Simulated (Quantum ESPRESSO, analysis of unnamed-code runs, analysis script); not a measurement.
# Where V_O puts its levels in Al2O3 (R-3c) (Quantum ESPRESSO)

At which Fermi levels does V_O in Al2O3 (R-3c) change its charge? Model: a cell of 80 host atoms with 1 O taken out.

Main program and level: Quantum ESPRESSO 7.5; Quantum ESPRESSO plane-wave DFT, PBEsol, GBRV 1.5 PBEsol potentials.

### 1. Set-up

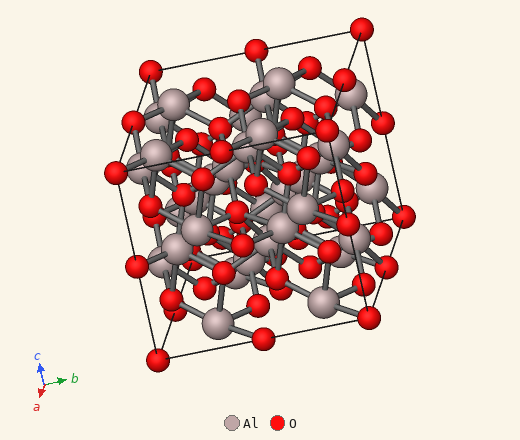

The starting structure, seen slightly off an axis (aluminium light grey, oxygen red). Bonds to atoms that aren't drawn are left out. Some periodic images of atoms are drawn too.

The cell holds 79 atoms: 32 Al and 47 O. Its edges and angles: a = 10.292 Å, b = 10.292 Å, c = 10.292 Å, α = 55.4°, β = 55.4°, γ = 55.4°. It derives from Al2O3 (space group R-3c). Nearest the centre at fractional (0.625, 0.278, 0.472): Al2 at 1.86 Å, Al41 at 1.86 Å, Al52 at 1.98 Å, Al53 at 1.98 Å, O79 at 2.53 Å, O16 at 2.53 Å, O57 at 2.63 Å, O18 at 2.63 Å.

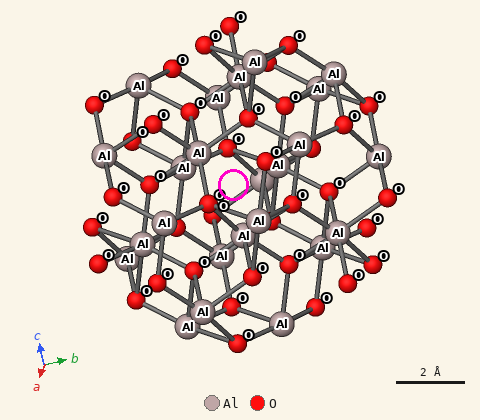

The atoms within 5 Å of the centre. A ring marks the centre wherever it is empty.

Structure file:

```
CELL_PARAMETERS angstrom
4.77998 2.75972 8.68628
-4.77998 2.75972 8.68628
0.00000 -5.51945 8.68628
ATOMIC_POSITIONS crystal
Al 0.32395 0.32395 0.32395
Al 0.42605 0.42605 0.42605
Al 0.07395 0.07395 0.07395
Al 0.17605 0.17605 0.17605
O 0.22208 0.02792 0.37500
O 0.47208 0.12500 0.27792
O 0.02792 0.37500 0.22208
O 0.37500 0.22208 0.02792
O 0.12500 0.27792 0.47208
O 0.27792 0.47208 0.12500
Al 0.32395 0.32395 0.82395
Al 0.42605 0.42605 0.92605
Al 0.07395 0.07395 0.57395
Al 0.17605 0.17605 0.67605
O 0.22208 0.02792 0.87500
O 0.47208 0.12500 0.77792
O 0.02792 0.37500 0.72208
O 0.37500 0.22208 0.52792
O 0.12500 0.27792 0.97208
O 0.27792 0.47208 0.62500
Al 0.32395 0.82395 0.32395
Al 0.42605 0.92605 0.42605
Al 0.07395 0.57395 0.07395
Al 0.17605 0.67605 0.17605
O 0.22208 0.52792 0.37500
O 0.47208 0.62500 0.27792
O 0.02792 0.87500 0.22208
O 0.37500 0.72208 0.02792
O 0.12500 0.77792 0.47208
O 0.27792 0.97208 0.12500
Al 0.32395 0.82395 0.82395
Al 0.42605 0.92605 0.92605
Al 0.07395 0.57395 0.57395
Al 0.17605 0.67605 0.67605
O 0.22208 0.52792 0.87500
O 0.47208 0.62500 0.77792
O 0.02792 0.87500 0.72208
O 0.37500 0.72208 0.52792
O 0.12500 0.77792 0.97208
O 0.27792 0.97208 0.62500
Al 0.82395 0.32395 0.32395
Al 0.92605 0.42605 0.42605
Al 0.57395 0.07395 0.07395
Al 0.67605 0.17605 0.17605
O 0.72208 0.02792 0.37500
O 0.97208 0.12500 0.27792
O 0.52792 0.37500 0.22208
O 0.87500 0.22208 0.02792
O 0.77792 0.47208 0.12500
Al 0.82395 0.32395 0.82395
Al 0.92605 0.42605 0.92605
Al 0.57395 0.07395 0.57395
Al 0.67605 0.17605 0.67605
O 0.72208 0.02792 0.87500
O 0.97208 0.12500 0.77792
O 0.52792 0.37500 0.72208
O 0.87500 0.22208 0.52792
O 0.62500 0.27792 0.97208
O 0.77792 0.47208 0.62500
Al 0.82395 0.82395 0.32395
Al 0.92605 0.92605 0.42605
Al 0.57395 0.57395 0.07395
Al 0.67605 0.67605 0.17605
O 0.72208 0.52792 0.37500
O 0.97208 0.62500 0.27792
O 0.52792 0.87500 0.22208
O 0.87500 0.72208 0.02792
O 0.62500 0.77792 0.47208
O 0.77792 0.97208 0.12500
Al 0.82395 0.82395 0.82395
Al 0.92605 0.92605 0.92605
Al 0.57395 0.57395 0.57395
Al 0.67605 0.67605 0.67605
O 0.72208 0.52792 0.87500
O 0.97208 0.62500 0.77792
O 0.52792 0.87500 0.72208
O 0.87500 0.72208 0.52792
O 0.62500 0.77792 0.97208
O 0.77792 0.97208 0.62500
```

The host's dielectric constants go in as inputs: (3.30, 3.30, 3.26) along x, y and z for the electrons alone, (9.71, 9.71, 11.85) along x, y and z with the ions, from a response run on this crystal (DFPT, PBEsol, ph.x of Quantum ESPRESSO) at that run's own cell.

The cell's shortest repeat is 9.6 Å.

### 2. Quantum ESPRESSO: the charge states

Each charge needs its own total energy at its own relaxed structure. These runs start from structures relaxed at a lower cutoff in the same cell. A uniform background keeps charged cells neutral.

Method: Quantum ESPRESSO plane-wave DFT, PBEsol, GBRV 1.5 PBEsol potentials. One state in full; the table below says how the others differ.

File pw.in:

```
&CONTROL
  calculation = 'relax'
  prefix = 'pwscf'
  outdir = './tmp'
  pseudo_dir = './pseudo'
  tprnfor = .true.
  disk_io = 'low'
  nstep = 70
  forc_conv_thr = 0.00097
  etot_conv_thr = 0.0001
/
&SYSTEM
  ibrav = 0
  nat = 79
  ntyp = 2
  ecutwfc = 40
  ecutrho = 324
  nbnd = 192
  occupations = 'fixed'
  tot_charge = 2
  nosym = .true.
/
&ELECTRONS
  conv_thr = 8d-08
  electron_maxstep = 100
  mixing_beta = 0.5
/
&IONS
  ion_dynamics = 'bfgs'
/
ATOMIC_SPECIES
Al    26.9815 al_pbesol_v1.uspp.F.UPF
O     15.9990 o_pbesol_v1.2.uspp.F.UPF
CELL_PARAMETERS angstrom
   4.7799813494    2.7597235716    8.6862846280
  -4.7799813494    2.7597235716    8.6862846280
   0.0000000000   -5.5194471434    8.6862846280
ATOMIC_POSITIONS crystal
Al     0.3217824467    0.3212948717    0.3210611798
Al     0.3961030196    0.4465857193    0.4181173536
[... 13 atom lines left out ...]
O      0.4792131192    0.1298311893    0.7644130483
[... 1 atom line left out ...]
O      0.3797599772    0.2254391921    0.5264580040
[... 22 atom lines left out ...]
Al     0.8543914733    0.3315262825    0.3030938185
[... 3 atom lines left out ...]
O      0.7177328662    0.0369945075    0.3782101119
[... 1 atom line left out ...]
O      0.5276508473    0.3756331194    0.2287572124
[... 4 atom lines left out ...]
Al     0.5675127926    0.0554849375    0.5845762135
Al     0.6828859818    0.1650802223    0.6941782446
[... 2 atom lines left out ...]
O      0.5327505682    0.3714798036    0.7125517397
O      0.8706492287    0.2232522373    0.5241867646
[... 6 atom lines left out ...]
O      0.7229326405    0.5210256565    0.3739251932
[... 14 atom lines left out ...]
O      0.7712427347    0.9852687340    0.6198120850
K_POINTS crystal
1
0.25 0.25 0.25 1.0
```

File pp_potential.in:

```
&INPUTPP
  prefix = 'pwscf'
  outdir = './tmp'
  filplot = 'potential.dat'
  plot_num = 11
/
&PLOT
  nfile = 1
  filepp(1) = 'potential.dat'
  iflag = 3
  output_format = 6
  fileout = 'potential.cube'
/
```

The run is started by

```console
$ OMP_NUM_THREADS=1 mpirun -n 4 pw.x -in pw.in > pw.out
$ OMP_NUM_THREADS=1 mpirun -n 4 pp.x -in pp_potential.in > pp_potential.out
```

The program printed:

```text
[shortened: banners, details of potentials and solvers, and blank lines are left out]
     one sub-group per band group will be used
     scalapack distributed-memory algorithm (size of sub-group:  2*  2 procs)
     bravais-lattice index     =            0
     lattice parameter (alat)  =      19.4482  a.u.
     unit-cell volume          =    4639.5269 (a.u.)^3
     number of atoms/cell      =           79
     number of atomic types    =            2
     number of electrons       =       376.00
     number of Kohn-Sham states=          192
     kinetic-energy cutoff     =      40.0000  Ry
     charge density cutoff     =     324.0000  Ry
     scf convergence threshold =      8.0E-08
     mixing beta               =       0.5000
     number of iterations used =            8  plain     mixing
     energy convergence thresh.=      1.0E-04
     force convergence thresh. =      9.7E-04
     Exchange-correlation= SLA  PW   PSX  PSC
                           (   1   4  10   8   0   0   0)
     nstep                     =           70
     crystal axes: (cart. coord. in units of alat)
               a(1) = (   0.464457   0.268155   0.844022 )
               a(2) = (  -0.464457   0.268155   0.844022 )
               a(3) = (   0.000000  -0.536309   0.844022 )
     PseudoPot. # 1 for Al read from file:
     al_pbesol_v1.uspp.F.UPF
     Pseudo is Ultrasoft + core correction, Zval =  3.0
[...]
PseudoPot. # 2 for O  read from file:
     o_pbesol_v1.2.uspp.F.UPF
     Pseudo is Ultrasoft + core correction, Zval =  6.0
[...]
atomic species   valence    mass     pseudopotential
     Al                3.00    26.98150     Al( 1.00)
[...]
k = 0.0000 0.0000 0.2962 ( 19818 PWs)   bands (ev):
   -11.6733 -11.1715 -10.8173 -10.7452 -10.6674 -10.6467 -10.5974 -10.5853
[...]
highest occupied, lowest unoccupied level (ev):     7.3001   11.0064
!    total energy              =   -1740.18060522 Ry
     estimated scf accuracy    <          6.9E-09 Ry
[...]
convergence has been achieved in  10 iterations
     Forces acting on atoms (cartesian axes, Ry/au):
     atom    1 type  1   force =    -0.00008140    0.00003665    0.00001423
[...]
Total force =     0.009471     Total SCF correction =     0.000087
[...]
number of scf cycles    =   1
     number of bfgs steps    =   0
     energy             new  =   -1740.1806052208 Ry
     new trust radius        =       0.0022439526 bohr
[...]
ATOMIC_POSITIONS (crystal)
Al               0.3217794012        0.3213008381        0.3210591260
[...]
Self-consistent Calculation
[...]
k = 0.0000 0.0000 0.2962 ( 19818 PWs)   bands (ev):
   -11.6723 -11.1705 -10.8158 -10.7435 -10.6658 -10.6451 -10.5956 -10.5840
[...]
highest occupied, lowest unoccupied level (ev):     7.2991   11.0001
!    total energy              =   -1740.18072042 Ry
[...]
convergence has been achieved in   6 iterations
     Forces acting on atoms (cartesian axes, Ry/au):
     atom    1 type  1   force =     0.00008975    0.00002621    0.00003795
[...]
Total force =     0.002918     Total SCF correction =     0.000028
[...]
bfgs converged in   3 scf cycles and   2 bfgs steps
[...]
End of BFGS Geometry Optimization
     Final energy             =   -1740.1807204159 Ry
[...]
ATOMIC_POSITIONS (crystal)
Al               0.3217874803        0.3212967287        0.3210630635
[...]
JOB DONE.
```

Wall time 4.7 min (4 MPI ranks of Arm Neoverse N1, shared host); peak memory 2.4 GiB; 19 min of CPU time.

The runs, on 4 MPI ranks of Arm Neoverse N1, shared host:

```
charge  moment held (μB)                k-points  occupations    outcome  force calls  largest force component (eV/Å)     time
    +2           no spin  one point at (¼, ¼, ¼)        fixed  converged            3                           0.017  4.7 min
     0           no spin  one point at (¼, ¼, ¼)        fixed  converged            3                           0.014  4.7 min
    +1                 1  one point at (¼, ¼, ¼)        fixed  converged            3                           0.012  9.7 min
```

### 3. Corrections and levels

A charged cell interacts with its periodic copies and the background. The energy of a point charge, screened by the host's static dielectric constant, removes the leading part. The potential at far atoms (Gaussian weight of 0.7 Å), less the host's and less the model's, gives a shift, which enters times the charge.

The host is the defect-free supercell at the same k-points; band edges come from the unit cell, dense mesh. Chemical potentials: Al (fcc) and O (O2 molecule), in the same program.

Quantum ESPRESSO, by state, in eV:

```
charge  moment (μB)  energy over the host, electrons at the valence top  point-charge term  shift at far sites  its spread  correction
    +2            0                                             437.642              0.908              -0.204       0.084       0.501
     0            0                                             443.273              0.000              -0.107       0.017       0.000
    +1            1                                             440.440              0.227              -0.157       0.036       0.070
```

Potentials at atomic sites for charge +2, some of the atoms:

```
atom  distance from the model charge, at the starting site (Å)  potential less the host's (eV)  point-charge model (eV)
 Al2                                                     2.148                          -0.567                   -0.407
 O79                                                     2.428                          -0.102                   -0.251
 O47                                                     2.672                          -0.161                   -0.215
 O46                                                     2.876                          -0.129                   -0.101
Al63                                                     3.585                          -0.040                    0.036
  O7                                                     3.906                          -0.570                    0.073
Al32                                                     4.205                          -0.120                    0.110
Al13                                                     4.343                          -0.001                    0.109
  O8                                                     4.522                          -0.124                    0.124
 O27                                                     4.605                           0.002                    0.146
 O19                                                     4.759                           0.025                    0.114
 O17                                                     4.834                          -0.041                    0.139
 O69                                                     5.062                          -0.038                    0.151
 O68                                                     5.133                          -0.010                    0.117
Al24                                                     5.297                          -0.035                    0.182
 O75                                                     5.406                          -0.171                    0.151
```

Levels between the charges obtained, the lowest state of each, in eV from the valence top:

```
  level  corrected  uncorrected
(+2/+1)      2.368        2.798
 (+1/0)      2.763        2.833
```

Limit set by the element alone; other compounds of these elements are not counted. Chemical potentials from the elements' reference states: Al 0.00 eV, O -5.17 eV. Formation energy by charge state (Al-rich; gap 5.99 eV):

```
charge  at valence top (eV)  at conduction bottom (eV)  correction included (eV)
    +2                -3.48                       8.50                      0.50
    +1                -1.11                       4.88                      0.07
     0                 1.66                       1.66                      0.00
```

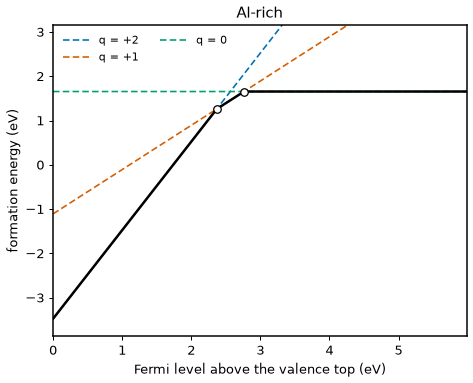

Formation energy against Fermi level; the thick line follows the lowest charge state and circles mark the transition levels.

Limit set by the element alone; other compounds of these elements are not counted. Chemical potentials from the elements' reference states: O 0.00 eV, Al -7.75 eV. Formation energies (O-rich), with the Fermi level at the valence top and at the conduction bottom (gap 5.99 eV):

```
charge  at valence top (eV)  at conduction bottom (eV)  correction included (eV)
    +2                 1.69                      13.67                      0.50
    +1                 4.06                      10.05                      0.07
     0                 6.82                       6.82                      0.00
```

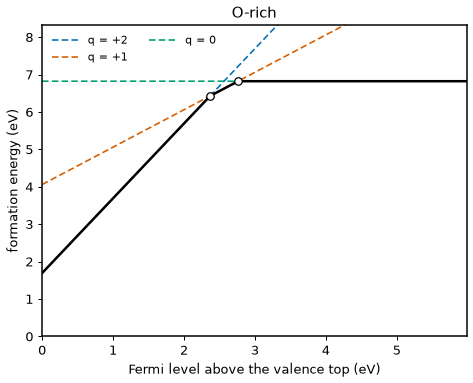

Formation energy against Fermi level; the thick line follows the lowest charge state and circles mark the transition levels.

### 4. What came out

| Item | Value |
| --- | --- |
| gap of the host | 5.99 eV |
| level (plus 2/plus 1) | 2.37 eV above the valence top |
| level (plus 1/0) | 2.76 eV above the valence top |
| formation energy at charge plus 2, Fermi level at the valence top, the exchanged atoms from their elements | 1.69 eV |
| formation energy at charge plus 1, Fermi level at the valence top, the exchanged atoms from their elements | 4.06 eV |
| formation energy at charge 0, Fermi level at the valence top, the exchanged atoms from their elements | 6.82 eV |

**Reading.** With Quantum ESPRESSO, V_O has (+2/+1) at 2.37 and (+1/0) at 2.76 eV above the valence top, in a gap of 5.99 eV (charges 0 to +2 were run). The largest correction, 0.501 eV at charge +2, is 0.908 eV from the point charge and -0.408 eV from the shift. The potential shift scatters over the far sites; times the charge that is up to 0.17 eV, a measure of how far the corrections hold. Under Al-rich conditions the lowest formation energy of the charges run is negative for Fermi levels from 0.00 to 1.74 eV. The elemental reference is the O2 molecule, taken at 0 K, with no correction of the binding and no zero-point energy. Limits: one k-point off the zone centre stands for the whole zone; PBEsol makes the gap too small and tends to spread out bound carriers.

[Logs are printed without paths, hosts, clocks, repeated set-up lines and the standing remarks that a program may print on its own settings, such as how far it seeks lower states.]

[Hosts, paths, dates, database ids (printed as entryN), source tags and the programs' standing remarks are cut or masked in the printed files.]

[Where a table of states has a column of steps, it counts the stored structures, which are thinned; the runs took as many ionic steps or more.]

[For some hosts the program warned that the k-mesh of the response run may be too coarse for force constants and the static dielectric constant; such warnings are not shown here.]
